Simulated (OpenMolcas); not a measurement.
# Re³⁺ among point charges: CASSCF and CASPT2 levels and susceptibility

Aim: the splitting of the states of Re³⁺ in the field of 6 point charges, its lowest levels with spin-orbit coupling and its magnetic susceptibility.

Program: OpenMolcas 26.06. Level of theory: state-averaged CASSCF and CASPT2, spin-orbit coupling by RASSI with atomic mean-field integrals. These are calculated values, not measurements, unless marked.

## (1) Starting point

* Species: Re³⁺ (rhenium, Z = 75, 72 electrons)
* Basis: ANO-RCC-VTZP [8s7p5d3f2g1h], 104 functions
* Scalar Hamiltonian: DKH2, point nucleus
* Inactive shells: 1s 2s 2p 3s 3p 3d 4s 4p 4d 4f 5s 5p
* Active space: 4 electrons in 5 orbitals (5d)
* Some configurations of this space: 5d4
* Orbitals: optimised for each spin and parity, averaged over all roots

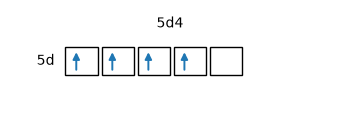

Outer shells as boxes.

The ion sits among 6 point charges of -1.5 e arranged as a trigonal antiprism (D3d), 2.28 Å from the ion, with a polar angle of 61.3° against the regular 54.74°.

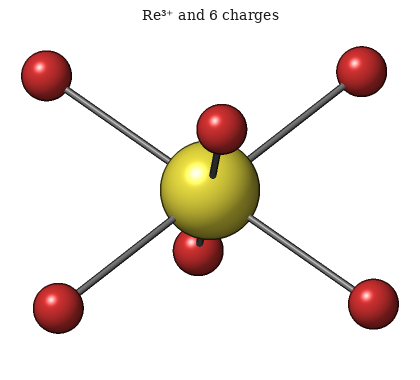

The ion and the point charges (red).

Each step is its own input file, run in one work folder so that later steps find the files of earlier ones. Labels, J, g values, rates, χT and fits are worked out afterwards by a script from the matrices that RASSI stores. The input lists half of the charges; inversion (Group=XYZ) makes the rest.

## (2) Basis and integrals

a.inp reads:

```
&GATEWAY
Coord
1

Re 0.0 0.0 0.0
Basis=ANO-RCC-VTZP
Group=XYZ
NoMove
AngMom=0.0 0.0 0.0
AMFI
XField
3 Angstrom 0
0.000000 1.999967 1.094774 -1.500000
1.732023 -0.999984 1.094774 -1.500000
1.732023 0.999984 -1.094774 -1.500000
&SEWARD
```

Launch:

```sh
> OMP_NUM_THREADS=1 MOLCAS_MEM=1689 MOLCAS_PROJECT=a pymolcas a.inp > a.log
```

Standard output:

```text
Basis set label: RE.ANO-RCC...8S7P5D3F2G1H.

      Electronic valence basis set:
      ------------------
      Associated Effective Charge  75.000000 au
      Associated Actual Charge     75.000000 au
      Nuclear Model: Point charge

      Shell  nPrim  nBasis  Cartesian Spherical Contaminant
         s      24       8        X
         p      21       7        X
         d      15       5                 X
         f      11       3                 X
         g       4       2                 X
         h       2       1                 X
                  Relativistic Douglas-Kroll-Hess integrals:
                    - DKH order of Hamiltonian: 2
                    - DKH order of Properties : 0
                  Atomic mean-field integrals
```

## (3) Reference wave functions, quintets of even parity, 5 roots

a.inp reads:

```
&RASSCF
FileOrb=start.orb
Symmetry=1
Spin=5
nActEl=4 0 0
Inactive=15 19
Ras2=5 0
CIRoot=5 5 1
SDav=5
CIMx=300
Iter=120 100
PrWF=0.3
OrbListing=Nothing
MaxOrb=0
>>> COPY $Project.JobIph JOB001
```

start.orb holds the contracted functions of the basis, ordered by shell, or the orbitals of the step before.

Standard output (excerpt; [...] marks lines left out):

```text
[...]
      Number of active orbitals                  5
[...]
      Spin quantum number                      2.0
[...]
      Active orbitals                            5   0
[...]
      Number of CSFs                             5
      Number of root(s) required                 5
[...]
      Convergence after 11 iterations
[...]
      Natural orbitals and occupation numbers for root  1
      sym 1:   1.000000   0.000000   1.000000   1.000000   1.000000
      Natural orbitals and occupation numbers for root  2
      sym 1:   1.000000   1.000000   1.000000  -0.000000   1.000000
      Natural orbitals and occupation numbers for root  3
      sym 1:   0.000000   1.000000   1.000000   1.000000   1.000000
::    RASSCF root number  1 Total energy: -16681.09535491
::    RASSCF root number  2 Total energy: -16681.09535485
::    RASSCF root number  3 Total energy: -16681.06366064
::    RASSCF root number  4 Total energy: -16681.06366063
::    RASSCF root number  5 Total energy: -16681.04665319
```

## (4) CASSCF: triplets of even parity, 45 roots

a.inp reads:

```
&RASSCF
FileOrb=start.orb
Symmetry=1
Spin=3
nActEl=4 0 0
Inactive=15 19
Ras2=5 0
CIRoot=45 45 1
SDav=45
CIMx=300
Iter=120 100
PrWF=0.3
OrbListing=Nothing
MaxOrb=0
>>> COPY $Project.JobIph JOB002
```

Launch:

```sh
> OMP_NUM_THREADS=1 MOLCAS_MEM=1689 MOLCAS_PROJECT=a pymolcas a.inp > a.log
```

Standard output (excerpt; [...] marks lines left out):

```text
[...]
      Number of active orbitals                  5
[...]
      Spin quantum number                      1.0
[...]
      Active orbitals                            5   0
[...]
      Number of CSFs                            45
      Number of root(s) required                45
[...]
      Convergence after 10 iterations
[...]
      Natural orbitals and occupation numbers for root  1
      sym 1:   1.887557   0.056894   0.999327   0.056895   0.999327
      Natural orbitals and occupation numbers for root  2
      sym 1:   1.014541   0.063071   0.979617   0.060208   1.882562
      Natural orbitals and occupation numbers for root  3
      sym 1:   1.882527   0.076930   0.976528   0.046677   1.017338
::    RASSCF root number  1 Total energy: -16681.04107426
::    RASSCF root number  2 Total energy: -16681.03501711
::    RASSCF root number  3 Total energy: -16681.03501709
[...]
::    RASSCF root number 27 Total energy: -16680.96612327
::    RASSCF root number 28 Total energy: -16680.95721199
::    RASSCF root number 29 Total energy: -16680.95721198
::    RASSCF root number 30 Total energy: -16680.95382668
```

## (5) Reference wave functions, singlets of even parity, 50 roots

a.inp reads:

```
&RASSCF
FileOrb=start.orb
Symmetry=1
Spin=1
nActEl=4 0 0
Inactive=15 19
Ras2=5 0
CIRoot=50 50 1
SDav=50
CIMx=300
Iter=120 100
PrWF=0.3
OrbListing=Nothing
MaxOrb=0
>>> COPY $Project.JobIph JOB003
```

Standard output (excerpt; [...] marks lines left out):

```text
[...]
      Number of active orbitals                  5
[...]
      Spin quantum number                      0.0
[...]
      Active orbitals                            5   0
[...]
      Number of CSFs                            50
      Number of root(s) required                50
[...]
      Convergence after  9 iterations
[...]
      Natural orbitals and occupation numbers for root  1
      sym 1:   1.730263   0.062428   1.349275   0.113916   0.744119
      Natural orbitals and occupation numbers for root  2
      sym 1:   1.024742   0.118138   0.970057   0.049280   1.837783
      Natural orbitals and occupation numbers for root  3
      sym 1:   0.129204   0.129195   1.496979   0.747573   1.497049
::    RASSCF root number  1 Total energy: -16681.00090538
::    RASSCF root number  2 Total energy: -16681.00090536
::    RASSCF root number  3 Total energy: -16680.99592057
[...]
::    RASSCF root number 27 Total energy: -16680.92076365
::    RASSCF root number 28 Total energy: -16680.92006247
::    RASSCF root number 29 Total energy: -16680.91041150
::    RASSCF root number 30 Total energy: -16680.91041147
```

## (6) State interaction with spin-orbit coupling

a.inp reads:

```
&RASSI
NrOfJobIphs=3 5 45 50
1 2 3 4 5
1 2 3 4 5 6 7 8 9 10 11 12 13 14 15 16 17 18 19 20 21 22 23 24 25 26 27
28 29 30 31 32 33 34 35 36 37 38 39 40 41 42 43 44 45
1 2 3 4 5 6 7 8 9 10 11 12 13 14 15 16 17 18 19 20 21 22 23 24 25 26 27
28 29 30 31 32 33 34 35 36 37 38 39 40 41 42 43 44 45 46 47 48 49 50
IphNames
JOB001
JOB002
JOB003
EJob
SpinOrbit
DIPRint=1.0
SOCoupling=1000.0
Subsets=2
Property=9
'ANGMOM' 1 'ANGMOM' 2 'ANGMOM' 3 'MLTPL  1' 1 'MLTPL  1' 2 'MLTPL  1' 3
'AMFI' 1 'AMFI' 2 'AMFI' 3
SOProperty=3
'ANGMOM' 1 'ANGMOM' 2 'ANGMOM' 3
```

Launch:

```sh
> OMP_NUM_THREADS=1 MOLCAS_MEM=1689 MOLCAS_PROJECT=a pymolcas a.inp > a.log
```

Standard output:

```text
SPIN-FREE ENERGIES:
  (Shifted by EMIN (a.u.) =     -16681.0953549144)

 SF State       Relative EMIN(au)   Rel lowest level(eV)    D:o, cm**(-1)      L_eff

     1             0.0000000000        0.0000000000              0.0000         2.0
     2             0.0000000597        0.0000016250              0.0131         2.0
     3             0.0316942724        0.8624450876           6956.0887         2.0
     4             0.0316942831        0.8624453804           6956.0911         2.0
     5             0.0487017198        1.3252413072          10688.7920         2.0
     6             0.0542806561        1.4770518975          11913.2270         4.1
     7             0.0603378026        1.6418752510          13242.6170         3.9
     8             0.0603378212        1.6418757591          13242.6211         3.9
     9             0.0765316297        2.0825317348          16796.7512         4.1
    10             0.0765316493        2.0825322679          16796.7555         4.1
    11             0.0778631884        2.1187652927          17088.9946         4.2
    12             0.0797034323        2.1688408826          17492.8814         4.7
    13             0.0797034637        2.1688417357          17492.8883         4.7
    14             0.0853215046        2.3217164172          18725.9058         3.1
    15             0.0874246231        2.3789451868          19187.4869         4.2
    16             0.0874246321        2.3789454307          19187.4889         4.2
    17             0.0936129853        2.5473391014          20545.6754         3.6
    51             0.0944495375        2.5701028468          20729.2774         4.6
    52             0.0944495557        2.5701033412          20729.2814         4.6
    18             0.0970196248        2.6400384850          21293.3464         4.0
    19             0.0975011778        2.6531422072          21399.0350         3.3
    20             0.0975012061        2.6531429787          21399.0413         3.3
    53             0.0994343439        2.7057463387          21823.3160         5.4
    54             0.0994898486        2.7072566991          21835.4979         5.4
    55             0.0994898739        2.7072573859          21835.5034         5.4
    21             0.1017899371        2.7698452937          22340.3089         4.1
    22             0.1089636778        2.9650527246          23914.7630         4.3
    23             0.1089637055        2.9650534775          23914.7691         4.3
    24             0.1111419876        3.0243275525          24392.8468         3.4
    25             0.1111419934        3.0243277111          24392.8480         3.4
    56             0.1142538332        3.1090051840          25075.8179         4.2
    57             0.1146661385        3.1202245836          25166.3085         5.1
    58             0.1146661602        3.1202251737          25166.3132         5.1
    26             0.1150544408        3.1307908278          25251.5310         3.5
    59             0.1166653505        3.1746259150          25605.0848         5.8
    60             0.1167024893        3.1756365117          25613.2358         4.6
    27             0.1181314460        3.2145204036          25926.8556         4.1
    28             0.1242378678        3.3806846065          27267.0602         3.8
    29             0.1242378966        3.3806853916          27267.0666         3.8
    61             0.1254513390        3.4137048396          27533.3864         5.2
Eigenvalues of complex Hamiltonian:
   -----------------------------------
  (Shifted by EMIN (a.u.) =     -16681.0953549144)

 SO State       Relative EMIN(au)   Rel lowest level(eV)    D:o, cm**(-1)     J-value

     1            -0.0290753108        0.0000000000              0.0000         0.9
     2            -0.0236793203        0.1468323833           1184.2830         1.3
     3            -0.0170274520        0.3278389411           2644.1994         1.7
     4            -0.0170274373        0.3278393415           2644.2026         1.7
     5            -0.0097758059        0.5251662835           4235.7517         2.0
     6            -0.0097757675        0.5251673286           4235.7602         2.0
     7            -0.0069712048        0.6014833676           4851.2905         2.1
     8            -0.0027850208        0.7153952364           5770.0517         2.2
     9            -0.0027475942        0.7164136655           5778.2659         1.8
    10            -0.0027475917        0.7164137343           5778.2665         1.8
    11             0.0159940299        1.2263992380           9891.5769         1.9
    12             0.0180300168        1.2818012638          10338.4244         2.0
    13             0.0180300249        1.2818014856          10338.4262         2.0
    14             0.0229562324        1.4158504200          11419.6038         2.7
    15             0.0230492141        1.4183805806          11440.0109         2.6
    16             0.0230492167        1.4183806512          11440.0115         2.6
    17             0.0234918094        1.4304242126          11537.1493         2.4
    18             0.0234918129        1.4304243091          11537.1501         2.4
    19             0.0277610063        1.5465949798          12474.1298         2.5
    20             0.0281708322        1.5577469087          12564.0761         2.5
    21             0.0352190022        1.7495373866          14110.9707         2.9
    22             0.0385083736        1.8390457417          14832.9042         3.3
    23             0.0385083744        1.8390457638          14832.9044         3.3
    24             0.0387123265        1.8445955815          14877.6667         3.4
    25             0.0407068821        1.8988702049          15315.4211         3.2
    26             0.0407068851        1.8988702862          15315.4217         3.2
    27             0.0422263485        1.9402169924          15648.9054         3.3
    28             0.0422263512        1.9402170658          15648.9060         3.3
    29             0.0474753672        2.0830500683          16800.9318         3.1
    30             0.0474753737        2.0830502453          16800.9333         3.1
    31             0.0502317121        2.1580540337          17405.8796         3.4
    32             0.0530814639        2.2355997316          18031.3279         2.7
    33             0.0533500253        2.2429076593          18090.2703         3.1
    34             0.0533500337        2.2429078864          18090.2721         3.1
    35             0.0627043702        2.4974523507          20143.3117         2.9
    36             0.0636659359        2.5236178865          20354.3509         3.0
    37             0.0636659449        2.5236181317          20354.3529         3.0
    38             0.0652619021        2.5670463376          20704.6250         4.1
    39             0.0678311889        2.6369601933          21268.5183         3.3
    40             0.0678311923        2.6369602880          21268.5191         3.3
    41             0.0693293062        2.6777260427          21597.3170         4.2
Weights of the five most important spin-orbit-free states for each spin-orbit state.

 SO State  Total energy (au)           Spin-free states, spin, and weights
 -------------------------------------------------------------------------------------------------------
    1        -0.029075       1 2.0  0.3320    2 2.0  0.3320    3 2.0  0.0539    4 2.0  0.0539    7 1.0  0.0292
    2        -0.023679       1 2.0  0.4125    2 2.0  0.4125    3 2.0  0.0397    4 2.0  0.0397    7 1.0  0.0176
    3        -0.017027       1 2.0  0.4594    2 2.0  0.3449    4 2.0  0.0703    7 1.0  0.0333    3 2.0  0.0156
    4        -0.017027       2 2.0  0.4594    1 2.0  0.3449    3 2.0  0.0703    8 1.0  0.0333    4 2.0  0.0156
    5        -0.009776       1 2.0  0.7711    2 2.0  0.1009    4 2.0  0.0201    3 2.0  0.0167    7 1.0  0.0155
    6        -0.009776       2 2.0  0.7711    1 2.0  0.1009    3 2.0  0.0201    4 2.0  0.0167    8 1.0  0.0155
    7        -0.006971       2 2.0  0.4269    1 2.0  0.4269    6 1.0  0.0328    5 2.0  0.0306    4 2.0  0.0118
    8        -0.002785       1 2.0  0.4607    2 2.0  0.4606   27 1.0  0.0126   11 1.0  0.0098    4 2.0  0.0097
    9        -0.002748       1 2.0  0.4211    2 2.0  0.3501    4 2.0  0.0674    3 2.0  0.0644    6 1.0  0.0260
   10        -0.002748       2 2.0  0.4212    1 2.0  0.3500    3 2.0  0.0674    4 2.0  0.0644    6 1.0  0.0260
   11         0.015994       3 2.0  0.2847    4 2.0  0.2847    5 2.0  0.1071    2 2.0  0.0968    1 2.0  0.0967
   12         0.018030       3 2.0  0.4852    4 2.0  0.1101    5 2.0  0.1071    2 2.0  0.0708    1 2.0  0.0668
```

Time for these steps: 28 s (1 thread of Arm Neoverse V2, shared host).

Spin-free states, with their symmetry labels:

| state | degeneracy | E (cm-1) | free-ion L (%) |
| --- | --- | --- | --- |
| 5E | 2 | 0 | D (100) |
| 5E | 2 | 6956 | D (100) |
| 5A1 | 1 | 10689 | D (100) |
| 3A2 | 1 | 11913 | H (49) |
| 3E | 2 | 13243 | H (46) |
| 3E | 2 | 16797 | H (50) |
| 3A1 | 1 | 17089 | H (42) |
| 3E | 2 | 17493 | H (83) |
| 3A2 | 1 | 18726 | F (51) |
| 3E | 2 | 19187 | H (54) |
| 3A1 | 1 | 20546 | G (69) |
| 1E | 2 | 20729 | G (58) |
| 3A2 | 1 | 21293 | H (57) |
| 3E | 2 | 21399 | G (46) |
| 1A1 | 1 | 21823 | I (71) |
| 1E | 2 | 21835 | I (77) |
| 3A2 | 1 | 22340 | H (41) |
| 3E | 2 | 23915 | H (64) |
| 3E | 2 | 24393 | G (40) |
| 1A1 | 1 | 25076 | G (36) |
| 1E | 2 | 25166 | I (55) |
| 3A2 | 1 | 25252 | F (56) |
| 1A2 | 1 | 25605 | I (94) |
| 1A1 | 1 | 25613 | G (55) |

With spin-orbit coupling:

```csv
E (cm-1),Degeneracy,Label,2S+1,g
0.0,1,A1,5,
1184,1,A2,5,
2644,2,E,5,0.00 0.00 0.04
4236,2,E,5,0.00 0.00 2.53
4851,1,A1,5,
5770,1,A2,5,
5778,2,E,5,0.00 0.00 7.07
9892,1,A1,5,
10338,2,E,5,0.00 0.00 4.38
11420,1,A2,5,
11440,2,E,5,0.00 0.00 4.74
11537,2,E,5,0.00 0.00 5.31
12474,1,A1,5,
12564,1,A2,5,
14111,1,A1,3,
14833,2,E,5,0.00 0.00 0.13
14878,1,A1,5,
15315,2,E,5,0.00 0.00 2.13
15649,2,E,3,0.00 0.00 1.43
16801,2,E,3,0.00 0.00 1.71
17406,1,A1,3,
18031,1,A2,3,
18090,2,E,3,0.00 0.00 0.47
20143,1,A2,3,
```

The table of states holds 24 of 67 computed; the rest, higher up, is left out. Principal g values are given for doublets only; a zero marks a field direction without first-order Zeeman splitting.

Powder χT (cm³ K/mol): 0.00 at 2 K, 0.00 at 5 K, 0.01 at 10 K, 0.02 at 20 K, 0.04 at 50 K, 0.08 at 100 K, 0.13 at 150 K, 0.17 at 200 K, 0.21 at 250 K, 0.25 at 300 K.

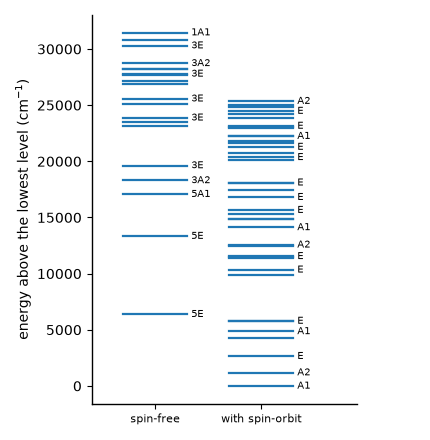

The states in the field without (left) and with (right) spin-orbit coupling.

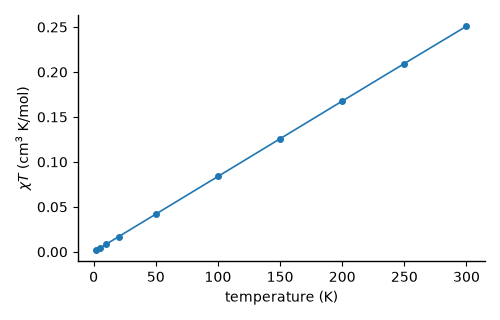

χT against temperature.

Orbitals of the lowest block (energies include the constant potential of the surroundings):

| shell | space | energy (hartree) | mean occupation | ⟨r²⟩ (bohr²) |
| --- | --- | --- | --- | --- |
| 1s | inactive | -2641.9377 | 2.000 | 0.000416 |
| 2s | inactive | -462.8389 | 2.000 | 0.00679 |
| 2p | inactive | -405.4873 | 6.000 | 0.00563 |
| 3s | inactive | -108.7435 | 2.000 | 0.0443 |
| 3p | inactive | -91.4163 | 6.000 | 0.0450 |
| 3d | inactive | -70.9130 | 10.000 | 0.0377 |
| 4s | inactive | -23.1361 | 2.000 | 0.220 |
| 4p | inactive | -17.3180 | 6.000 | 0.248 |
| 4d | inactive | -9.7090 | 10.000 | 0.290 |
| 4f | inactive | -1.2364 | 14.000 | 0.403 |
| 5s | inactive | -2.7034 | 2.000 | 1.24 |
| 5p | inactive | -1.1119 | 6.000 | 1.63 |
| 5d | RAS2 |  | 4.000 | 3.26 |

(Continued in part 2 of 2.)
